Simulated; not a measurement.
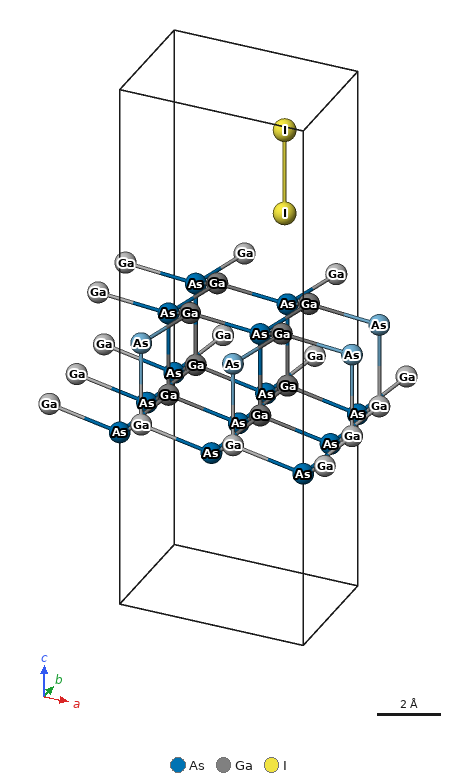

The structure as given in the input (ball-and-stick view of the cell of the calculation, with the vacuum cut short, seen slightly off an axis; neighbours outside the cell are drawn fainter). An atom can appear more than once, as a periodic image.

# Ga4As4I: geometry relaxation (part 1 of 4)

The run: geometry relaxation of Ga4As4I (slab, 18 atoms in the cell). Method and program: DFT PBE+D3(BJ), scalar-relativistic, plane waves, PAW, no spin polarisation.

The structure derives from an entry of the Crystallography Open Database. The input holds or restrains some coordinates. Forces given for the steps count only the free coordinates. It belongs to a series of runs on one base structure; here: 1 I2 a cell, upright, over a bridge Ga-As site.

### The program's output
```
Engine: dft, aarch64-unknown-linux-gnu
Pseudopotentials: kind: paw
Pseudopotential: As, paw, valence charge 15, recommended cutoff 420 eV (normal), As.paw
Pseudopotential: Ga, paw, valence charge 13, recommended cutoff 420 eV (normal), Ga.paw
Pseudopotential: I, paw, valence charge 17, recommended cutoff 420 eV (normal), I.paw
Functional definition: PBE
  parameter kappa = 0.804
  parameter beta = 0.06672455060314922
  exchange = pbe_x(kappa = kappa, mu = beta*pi^2/3)
  correlation = pbe_c(beta = beta)
Crystal: 18 atoms, lattice volume = 1387.104 Å³
Basis set: ecut = 420 eV, 27269 PW (Γ), exchange–correlation on 108×108×360 points (8 copies of the dense FFT grid, shifted against one another)
Bands: 155, of which v1, the nominal top of the filled ones, is band 129 counted from 1 (128 counted from 0)
Symmetry: 2 space group operations
Space group: Cm (ITA 8), of the structure as read, at distance tolerance 1.1e-4 Å
k-points: 3 of 4
Non-local potential: As, projectors of the file, l = 0: 2, l = 1: 2, l = 2: 3, l = 3: 1
Non-local potential: Ga, projectors of the file, l = 0: 2, l = 1: 2, l = 2: 3, l = 3: 1
Non-local potential: I, projectors of the file, l = 0: 2, l = 1: 2, l = 2: 2, l = 3: 2
PAW form: soft (Blöchl's): semilocal exchange-correlation on the pseudo side does not see the compensation charge
PAW one-centre angular grid: As, 590 points (default); XC on 64 Gauss nodes
PAW one-centre angular grid: Ga, 590 points (default); XC on 64 Gauss nodes
PAW one-centre angular grid: I, 590 points (default); XC on 64 Gauss nodes
Initial density: superposition of atomic densities (neutral atoms: chi_scale 0, normalization atom), corrected by the library's trained network
Initial wavefunctions: pseudopotential atomic-orbital guess
Functional: x = pbe(κ = 0.804, μ = 0.2195149727645171), c = pbe(β = 0.06672455060314922)
SCF iter   1: F=—  HF=-84142.118411 eV  |F-HF|=—  |Δ(HF+E_count)|=         —  Δρ=2.52e-3  dr2=1.28e0  ethr=1.77e-3  p=0.170 e·Å  D=2.22e-2 V/Å  ΔV_dip=-0.55 eV  dr2_dipole=2.42e-1  V_vac-E_F(+/−)=4.78/5.33 eV  ⟨swp⟩=6.7  Hψ=1820  notcnv=0  defer=22
efield: sawtooth ramp at fractional position 0.0044 (placed from the atoms, in the widest stretch of the axis that holds none; the zero of the levels goes with the place), width 0.0400; the density the first Hamiltonian is built on has a dipole p = 0.170 e·Å; the dipole correction subtracts the counter field D = 2.22e-2 V/Å, which shifts the + side's vacuum level by -0.55 eV against the − side's; the planar-averaged density in the ramp window peaks in size at 3.5e-5 e/Å³
preconditioner: auto → LDOS  [insulator: Δε(μ)=0.097 eV  Ē_g=13.542 eV  σ=0.050 eV  W_gap=0.83  n_scr=214 (ndim 8)  ℏωp=12.5 eV  f_vac=0.630  D(μ)=10.86/eV (n_scr^D=50)  ε∞_Penn≈1.9  β→1.0]
SCF iter   2: F=—  HF=-84142.120973 eV  |F-HF|=—  |Δ(HF+E_count)|=   2.56e-3  Δρ=3.51e-3  dr2=2.61e0  ethr=4.97e-4  p=0.225 e·Å  D=2.94e-2 V/Å  ΔV_dip=-0.73 eV  dr2_dipole=1.41e0  V_vac-E_F(+/−)=4.82/5.55 eV  ⟨swp⟩=3.0  Hψ=609  notcnv=0  defer=55  recentre
SCF iter   3: F=—  HF=-84142.040976 eV  |F-HF|=—  |Δ(HF+E_count)|=   8.00e-2  Δρ=1.60e-3  dr2=3.03e-1  ethr=4.97e-4  p=0.190 e·Å  D=2.47e-2 V/Å  ΔV_dip=-0.62 eV  dr2_dipole=7.72e-2  V_vac-E_F(+/−)=4.80/5.41 eV  ⟨swp⟩=2.3  Hψ=495  notcnv=0  defer=55
SCF iter   4: F=—  HF=-84142.030849 eV  |F-HF|=—  |Δ(HF+E_count)|=   1.01e-2  Δρ=1.51e-3  dr2=3.00e-1  ethr=1.17e-4  p=0.187 e·Å  D=2.44e-2 V/Å  ΔV_dip=-0.61 eV  dr2_dipole=1.40e-1  V_vac-E_F(+/−)=4.82/5.42 eV  ⟨swp⟩=1.0  Hψ=537  notcnv=0  defer=55
SCF iter   5: F=—  HF=-84142.026779 eV  |F-HF|=—  |Δ(HF+E_count)|=   4.07e-3  Δρ=1.26e-3  dr2=1.43e-1  ethr=1.16e-4  p=0.174 e·Å  D=2.27e-2 V/Å  ΔV_dip=-0.57 eV  dr2_dipole=4.05e-2  V_vac-E_F(+/−)=4.85/5.41 eV  ⟨swp⟩=1.3  Hψ=411  notcnv=0  defer=55
SCF iter   6: F=—  HF=-84142.017316 eV  |F-HF|=—  |Δ(HF+E_count)|=   9.46e-3  Δρ=8.42e-4  dr2=3.67e-2  ethr=5.53e-5  p=0.154 e·Å  D=2.01e-2 V/Å  ΔV_dip=-0.50 eV  dr2_dipole=1.72e-3  V_vac-E_F(+/−)=4.90/5.40 eV  ⟨swp⟩=1.3  Hψ=412  notcnv=0  defer=55
SCF iter   7: F=—  HF=-84142.015150 eV  |F-HF|=—  |Δ(HF+E_count)|=   2.17e-3  Δρ=6.59e-4  dr2=3.09e-2  ethr=1.42e-5  p=0.146 e·Å  D=1.90e-2 V/Å  ΔV_dip=-0.47 eV  dr2_dipole=3.97e-5  V_vac-E_F(+/−)=4.92/5.39 eV  ⟨swp⟩=1.7  Hψ=412  notcnv=0  defer=55
SCF iter   8: F=—  HF=-84142.012592 eV  |F-HF|=—  |Δ(HF+E_count)|=   2.56e-3  Δρ=5.16e-4  dr2=1.28e-2  ethr=1.20e-5  p=0.139 e·Å  D=1.82e-2 V/Å  ΔV_dip=-0.45 eV  dr2_dipole=1.22e-3  V_vac-E_F(+/−)=4.94/5.39 eV  ⟨swp⟩=2.0  Hψ=416  notcnv=0  defer=55
SCF iter   9: F=—  HF=-84142.010739 eV  |F-HF|=—  |Δ(HF+E_count)|=   1.85e-3  Δρ=3.36e-4  dr2=5.30e-3  ethr=4.95e-6  p=0.131 e·Å  D=1.70e-2 V/Å  ΔV_dip=-0.42 eV  dr2_dipole=1.35e-3  V_vac-E_F(+/−)=4.97/5.39 eV  ⟨swp⟩=2.0  Hψ=667  notcnv=0  defer=55
SCF iter  10: F=—  HF=-84142.009870 eV  |F-HF|=—  |Δ(HF+E_count)|=   8.69e-4  Δρ=2.07e-4  dr2=1.61e-3  ethr=2.05e-6  p=0.124 e·Å  D=1.62e-2 V/Å  ΔV_dip=-0.40 eV  dr2_dipole=1.84e-5  V_vac-E_F(+/−)=4.99/5.39 eV  ⟨swp⟩=2.0  Hψ=650  notcnv=0  defer=55
SCF iter  11: F=—  HF=-84142.009808 eV  |F-HF|=—  |Δ(HF+E_count)|=   6.14e-5  Δρ=1.62e-4  dr2=1.18e-3  ethr=6.24e-7  p=0.122 e·Å  D=1.59e-2 V/Å  ΔV_dip=-0.40 eV  dr2_dipole=1.98e-6  V_vac-E_F(+/−)=5.00/5.39 eV  ⟨swp⟩=2.0  Hψ=636  notcnv=0  defer=55
SCF iter  12: F=—  HF=-84142.009756 eV  |F-HF|=—  |Δ(HF+E_count)|=   5.24e-5  Δρ=9.85e-5  dr2=3.42e-4  ethr=4.56e-7  p=0.122 e·Å  D=1.59e-2 V/Å  ΔV_dip=-0.40 eV  dr2_dipole=3.94e-6  V_vac-E_F(+/−)=5.00/5.39 eV  ⟨swp⟩=2.0  Hψ=625  notcnv=0  defer=55
SCF iter  13: F=—  HF=-84142.009679 eV  |F-HF|=—  |Δ(HF+E_count)|=   7.72e-5  Δρ=5.06e-5  dr2=1.01e-4  ethr=1.33e-7  p=0.121 e·Å  D=1.57e-2 V/Å  ΔV_dip=-0.39 eV  dr2_dipole=5.05e-6  V_vac-E_F(+/−)=5.00/5.39 eV  ⟨swp⟩=2.0  Hψ=665  notcnv=0  defer=55
SCF iter  14: F=—  HF=-84142.009683 eV  |F-HF|=—  |Δ(HF+E_count)|=   4.66e-6  Δρ=3.37e-5  dr2=4.12e-5  ethr=3.90e-8  p=0.120 e·Å  D=1.57e-2 V/Å  ΔV_dip=-0.39 eV  dr2_dipole=9.66e-7  V_vac-E_F(+/−)=5.00/5.39 eV  ⟨swp⟩=2.0  Hψ=680  notcnv=0  defer=55
SCF iter  15: F=-84142.009671 eV  HF=-84142.009678 eV  |F-HF|=7.56e-6  |Δ(HF+E_count)|=   5.02e-6  Δρ=1.96e-5  dr2=1.43e-5  ethr=1.55e-8  p=0.120 e·Å  D=1.57e-2 V/Å  ΔV_dip=-0.39 eV  dr2_dipole=3.01e-7  V_vac-E_F(+/−)=5.00/5.39 eV  ⟨swp⟩=23.0  Hψ=5270  notcnv=0
SCF 1 converged in 15 iterations: F = -84142.009671 eV  dr2 = 1.43e-5
  greatest PAW one-centre occupation: 0.999 electrons in one spin orbital (limit 2), on the As atom at site 0 (counted from 0), in its partial waves of l = 2
relax step   1: F+E_penalty+E_count = -84142.00967084 eV  Δ(F+E_penalty+E_count) = +0.000e0 eV  max|allowed force component| = 8.773e-1 eV/Å  Δτ_max = 0.0000 Å  (15 SCF iters, dr2 threshold 4.00e-5 eV, accepted)
Initial density: handed on by an earlier stage of this run
Initial wavefunctions: those handed on with the density
iter 1 solved again at ethr=8.14e-4 eV; its pass at ethr=3.10e-3 eV (dr2=2.10e0 eV) is discarded
SCF iter   1: F=—  HF=-84142.306132 eV  |F-HF|=—  |Δ(HF+E_count)|=         —  Δρ=4.39e-3  dr2=2.27e0  ethr=8.14e-4  p=0.120 e·Å  D=1.57e-2 V/Å  ΔV_dip=-0.39 eV  dr2_dipole=1.22e0  V_vac-E_F(+/−)=5.10/5.49 eV  ⟨swp⟩=1.0  Hψ=1400  notcnv=0  defer=49
efield: sawtooth ramp at fractional position 0.0044 (handed on by an earlier solve), width 0.0400; the density the first Hamiltonian is built on has a dipole p = 0.120 e·Å; the dipole correction subtracts the counter field D = 1.57e-2 V/Å, which shifts the + side's vacuum level by -0.39 eV against the − side's; the planar-averaged density in the ramp window peaks in size at 6.3e-6 e/Å³
eigensolver tolerance schedule calibrated: the retry pair's looser diagonalisation under-reported the residual by θ = 0.07 (0.13/decade); ethr = c·dr2/N_el runs at the constant in force after the calibration composes with the one it found (an armed cap, an earlier calibration), c = 6.2e-2
preconditioner: auto → LDOS  [metal: Δε(μ)=0.022 eV  Ē_g=13.518 eV  σ=0.050 eV  W_gap=0.24  n_scr=214 (ndim 8)  ℏωp=12.5 eV  f_vac=0.631  D(μ)=21.89/eV (n_scr^D=108)  β→1.0]
SCF iter   2: F=—  HF=-84142.331926 eV  |F-HF|=—  |Δ(HF+E_count)|=   2.58e-2  Δρ=4.08e-3  dr2=1.26e0  ethr=5.44e-4  p=0.092 e·Å  D=1.21e-2 V/Å  ΔV_dip=-0.30 eV  dr2_dipole=3.61e-1  V_vac-E_F(+/−)=5.22/5.52 eV  ⟨swp⟩=3.0  Hψ=831  notcnv=0  defer=51
SCF iter   3: F=—  HF=-84142.230522 eV  |F-HF|=—  |Δ(HF+E_count)|=   1.01e-1  Δρ=1.81e-3  dr2=3.89e-1  ethr=3.03e-4  p=0.064 e·Å  D=8.41e-3 V/Å  ΔV_dip=-0.21 eV  dr2_dipole=1.46e-1  V_vac-E_F(+/−)=5.22/5.43 eV  ⟨swp⟩=2.0  Hψ=556  notcnv=0  defer=55
SCF iter   4: F=—  HF=-84142.221048 eV  |F-HF|=—  |Δ(HF+E_count)|=   9.47e-3  Δρ=1.20e-3  dr2=2.37e-1  ethr=9.32e-5  p=0.058 e·Å  D=7.51e-3 V/Å  ΔV_dip=-0.19 eV  dr2_dipole=1.38e-1  V_vac-E_F(+/−)=5.21/5.40 eV  ⟨swp⟩=2.0  Hψ=446  notcnv=0  defer=55
SCF iter   5: F=—  HF=-84142.217734 eV  |F-HF|=—  |Δ(HF+E_count)|=   3.31e-3  Δρ=7.06e-4  dr2=9.53e-2  ethr=5.69e-5  p=0.051 e·Å  D=6.61e-3 V/Å  ΔV_dip=-0.16 eV  dr2_dipole=5.67e-2  V_vac-E_F(+/−)=5.23/5.39 eV  ⟨swp⟩=1.0  Hψ=410  notcnv=0  defer=55
SCF iter   6: F=—  HF=-84142.216253 eV  |F-HF|=—  |Δ(HF+E_count)|=   1.48e-3  Δρ=2.83e-4  dr2=1.18e-2  ethr=2.29e-5  p=0.043 e·Å  D=5.56e-3 V/Å  ΔV_dip=-0.14 eV  dr2_dipole=7.10e-3  V_vac-E_F(+/−)=5.24/5.38 eV  ⟨swp⟩=1.0  Hψ=410  notcnv=0  defer=55
SCF iter   7: F=—  HF=-84142.216066 eV  |F-HF|=—  |Δ(HF+E_count)|=   1.86e-4  Δρ=1.48e-4  dr2=1.75e-3  ethr=2.82e-6  p=0.038 e·Å  D=4.91e-3 V/Å  ΔV_dip=-0.12 eV  dr2_dipole=2.29e-4  V_vac-E_F(+/−)=5.26/5.38 eV  ⟨swp⟩=1.0  Hψ=465  notcnv=0  defer=53
SCF iter   8: F=—  HF=-84142.215995 eV  |F-HF|=—  |Δ(HF+E_count)|=   7.08e-5  Δρ=1.30e-4  dr2=1.60e-3  ethr=4.19e-7  p=0.036 e·Å  D=4.73e-3 V/Å  ΔV_dip=-0.12 eV  dr2_dipole=3.54e-4  V_vac-E_F(+/−)=5.26/5.38 eV  ⟨swp⟩=2.0  Hψ=542  notcnv=0  defer=53
SCF iter   9: F=—  HF=-84142.215913 eV  |F-HF|=—  |Δ(HF+E_count)|=   8.21e-5  Δρ=7.45e-5  dr2=3.14e-4  ethr=3.83e-7  p=0.035 e·Å  D=4.56e-3 V/Å  ΔV_dip=-0.11 eV  dr2_dipole=8.58e-5  V_vac-E_F(+/−)=5.26/5.38 eV  ⟨swp⟩=2.0  Hψ=485  notcnv=0  defer=53
SCF iter  10: F=—  HF=-84142.215883 eV  |F-HF|=—  |Δ(HF+E_count)|=   3.02e-5  Δρ=4.49e-5  dr2=1.08e-4  ethr=7.52e-8  p=0.034 e·Å  D=4.42e-3 V/Å  ΔV_dip=-0.11 eV  dr2_dipole=3.84e-6  V_vac-E_F(+/−)=5.27/5.38 eV  ⟨swp⟩=2.0  Hψ=595  notcnv=0  defer=53
SCF iter  11: F=-84142.215844 eV  HF=-84142.215872 eV  |F-HF|=2.88e-5  |Δ(HF+E_count)|=   1.07e-5  Δρ=2.73e-5  dr2=3.67e-5  ethr=1.15e-8  p=0.034 e·Å  D=4.40e-3 V/Å  ΔV_dip=-0.11 eV  dr2_dipole=9.48e-7  V_vac-E_F(+/−)=5.27/5.38 eV  ⟨swp⟩=19.3  Hψ=4651  notcnv=0
SCF 2 converged in 11 iterations: F = -84142.215844 eV  dr2 = 3.67e-5
relax step   2: F+E_penalty+E_count = -84142.21584356 eV  Δ(F+E_penalty+E_count) = -2.062e-1 eV  max|allowed force component| = 8.096e-1 eV/Å  Δτ_max = 0.1943 Å  (11 SCF iters, dr2 threshold 4.81e-5 eV, accepted)
[... from here on the SCF iterations and repeated set-up lines of each step are left out, up to the last step ...]
SCF 3 converged in 13 iterations: F = -84142.396515 eV  dr2 = 1.36e-5
relax step   3: F+E_penalty+E_count = -84142.39651474 eV  Δ(F+E_penalty+E_count) = -1.807e-1 eV  max|allowed force component| = 6.932e-1 eV/Å  Δτ_max = 0.1983 Å  (13 SCF iters, dr2 threshold 4.10e-5 eV, accepted)
SCF 4 converged in 13 iterations: F = -84142.539005 eV  dr2 = 6.08e-5
relax step   4: F+E_penalty+E_count = -84142.53900501 eV  Δ(F+E_penalty+E_count) = -1.425e-1 eV  max|allowed force component| = 2.015e-1 eV/Å  Δτ_max = 0.1945 Å  (13 SCF iters, dr2 threshold 1.00e-4 eV, accepted)
SCF 5 converged in 14 iterations: F = -84142.550052 eV  dr2 = 2.78e-6
relax step   5: F+E_penalty+E_count = -84142.55005207 eV  Δ(F+E_penalty+E_count) = -1.105e-2 eV  max|allowed force component| = 1.255e-1 eV/Å  Δτ_max = 0.0986 Å  (14 SCF iters, dr2 threshold 3.43e-6 eV, accepted)
SCF 6 converged in 13 iterations: F = -84142.557306 eV  dr2 = 3.21e-8
relax step   6: F+E_penalty+E_count = -84142.55730590 eV  Δ(F+E_penalty+E_count) = -7.254e-3 eV  max|allowed force component| = 3.864e-2 eV/Å  Δτ_max = 0.0550 Å  (13 SCF iters, accepted)
SCF 7 converged in 13 iterations: F = -84142.559275 eV  dr2 = 9.59e-8
relax step   7: F+E_penalty+E_count = -84142.55927525 eV  Δ(F+E_penalty+E_count) = -1.969e-3 eV  max|allowed force component| = 2.262e-2 eV/Å  Δτ_max = 0.0803 Å  (13 SCF iters, accepted)
SCF 8 converged in 15 iterations: F = -84142.563537 eV  dr2 = 5.68e-8
relax step   8: F+E_penalty+E_count = -84142.56353724 eV  Δ(F+E_penalty+E_count) = -4.262e-3 eV  max|allowed force component| = 2.440e-2 eV/Å  Δτ_max = 0.1950 Å  (15 SCF iters, accepted)
```

Timing: the PBE+D3(BJ) relaxation behind this (18 atoms in its input) took 2.7 min of wall time on 4 threads of Arm Neoverse V2, with a peak memory of 3.2 GiB. The command was `dft run input.yaml --threads 4 --pin off --max-ram 10240MiB --backend cpu --events-out ev --progress --plain --runs-dir out`. The host was shared, so the time is rough. The program was a development build.
